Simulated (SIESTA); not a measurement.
# Energy of P along an even scaling of the cell

System: P (Cmce, 4 atoms in the cell).
Method: Kohn-Sham DFT of a periodic cell, PBEGcGxLO, PseudoDojo 0.4 standard, converted to PSML, no spin polarisation (SIESTA 5.4.2).

The 7 runs differ only in the geometry, by an even scaling of the cell at fixed fractional positions. The structure derives from a Materials Project entry.

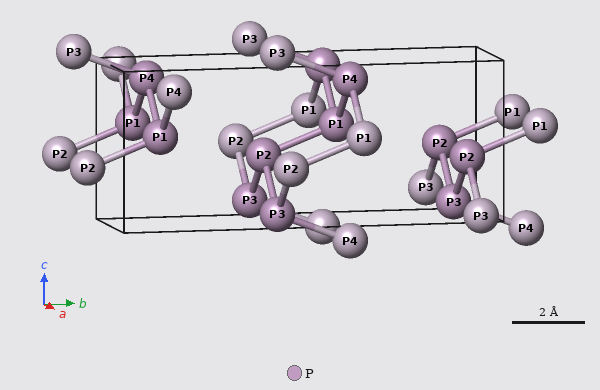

Figure 1. The structure of run 4 (ball-and-stick view of the cell 2 times as large as that of the calculation, set on its symmetry axes, seen slightly off an axis; neighbours outside the cell are drawn fainter; atoms are numbered from 1 in the order of the input).

**Input of run 4**
```
SystemName                      P
SystemLabel                     P
NumberOfSpecies                 1
NumberOfAtoms                   4
%block ChemicalSpeciesLabel
  1  15 P
%endblock ChemicalSpeciesLabel

LatticeConstant                 1.0 Ang
%block LatticeVectors
     1.6477431241    -5.4650377251     0.0000000000
     1.6477431241     5.4650377251     0.0000000000
     0.0000000000     0.0000000000     4.5436355900
%endblock LatticeVectors
AtomicCoordinatesFormat         Fractional
%block AtomicCoordinatesAndAtomicSpecies
     0.9041431300     0.0958568700     0.5888151700  1  P
     0.0958568700     0.9041431300     0.4111848300  1  P
     0.5958568700     0.4041431300     0.0888151700  1  P
     0.4041431300     0.5958568700     0.9111848300  1  P
%endblock AtomicCoordinatesAndAtomicSpecies

%block kgrid.MonkhorstPack
    8   0   0  0.0
    0   8   0  0.0
    0   0   6  0.0
%endblock kgrid.MonkhorstPack
XC.Functional                   GGA
XC.Authors                      PBEGcGxLO
PAO.BasisSize                   DZP
PAO.EnergyShift                 0.002 Ry
Mesh.Cutoff                     500 Ry
OccupationFunction              FD
ElectronicTemperature           0.05 eV
MaxSCFIterations                120
SCF.MustConverge                false
SCF.Mixer.Method                Pulay
SCF.Mixer.Weight                0.25
SCF.Mixer.History               8
SCF.DM.Tolerance                5.0e-05
SCF.H.Tolerance                 1.0e-03 eV
WriteForces                     true
Charge.Mulliken                 end
```

Command:
```bash
siesta < P.fdf > P.out 2>&1
```

Run 2 differs from it as follows:
```diff
-     1.6477431241    -5.4650377251     0.0000000000
-     1.6477431241     5.4650377251     0.0000000000
-     0.0000000000     0.0000000000     4.5436355900
+     1.6254735952    -5.3911768097     0.0000000000
+     1.6254735952     5.3911768097     0.0000000000
+     0.0000000000     0.0000000000     4.4822275814
```

**Results, with one run withheld**

| run | volume per atom (Å³) | free energy per atom, from the lowest run given (meV) | pressure (GPa) | gap on the mesh (eV) |
| --- | --- | --- | --- | --- |
| 1 | 19.230 | 23.61 | 5.98 | 0.00 |
| 2 | 19.639 | ? | ? | ? |
| 3 | 20.049 | 3.30 | 2.13 | 0.01 |
| 4 | 20.458 | 0.00 | 0.49 | 0.02 |
| 5 | 20.867 | 0.65 | −0.97 | 0.05 |
| 6 | 21.276 | 4.85 | −2.28 | 0.08 |
| 7 | 21.685 | 12.23 | −3.46 | 0.12 |

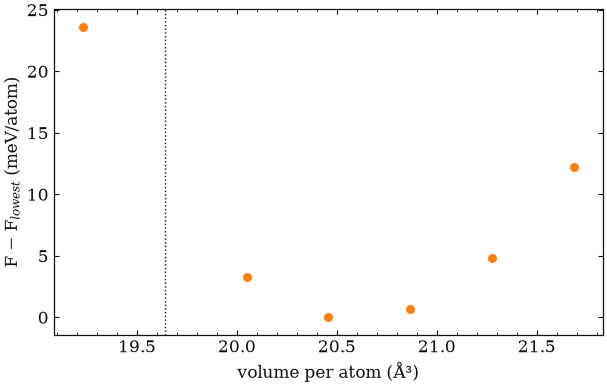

Figure 2. Free energy per atom of the runs given; the dotted line marks run 2.

Fit the runs given and predict run 2.

A cubic polynomial in V^(−2/3) (the Birch–Murnaghan form), fitted to the 6 runs given, misses them by under 0.01 meV per atom. With x = V^(−2/3) − 0.13321 Å⁻², it reads F = −0.19418 + 117.04 x + 6.1306e+05 x² + 8.8411e+05 x³ (meV per atom). At run 2 it gives 11.01 meV per atom, and the run itself gives 11.00. The slope of the fit gives a pressure −dF/dV of 3.94 GPa there, and the run prints 3.94 GPa. The fit has its minimum at 20.590 Å³ per atom, where V d²F/dV² gives 75.1 GPa. Cell shape and fractional positions are held, so this is the stiffness under even scaling; the relaxed bulk modulus wasn't computed. The gap on the mesh lies between 0.00 eV (run 1) and 0.12 eV (run 7); run 2 has 0.02 eV. These are gaps of this functional on this mesh, which can miss the band edges; they aren't the measured gap.

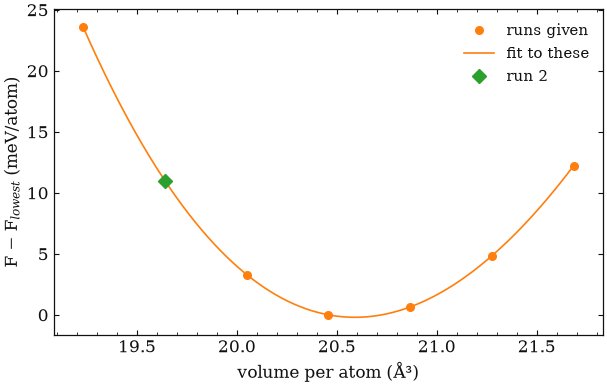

Figure 3. The fit and the withheld run.

**Some lines of the output (run 2)**
```
[...]
outcell: Cell volume (Ang**3)        :     78.5575
stepf: Fermi-Dirac step function
siesta: Etot    =      -749.637197
siesta: FreeEng =      -749.637758
        iscf     Eharris(eV)        E_KS(eV)     FreeEng(eV)     dDmax    Ef(eV) dHmax(eV)
siesta: E_KS(eV) =             -749.6716
siesta: E_KS - E_eggbox =      -749.6716
siesta: Etot    =      -749.671565
siesta: FreeEng =      -749.672521
siesta:         Fermi =      -4.404485
siesta: Cell volume =         78.557453 Ang**3
    Orbital volume contribution        =           3.565981 eV
```

Notes on the run: xc_check: WARNING: Pseudopotential generated with GGA PBE functional. Points of doubt noted for this run: mulliken charges of long orbitals. With a small basis of atomic orbitals these values can differ much from converged plane-wave results.

Cost: 7 timed runs behind this (PBEGcGxLO single point; inputs of 4 atoms) took 1.7 to 2.1 min of wall time each (median 1.8 min), on one thread of Intel Xeon Platinum 8488C (Sapphire Rapids). The hosts were shared with other jobs.
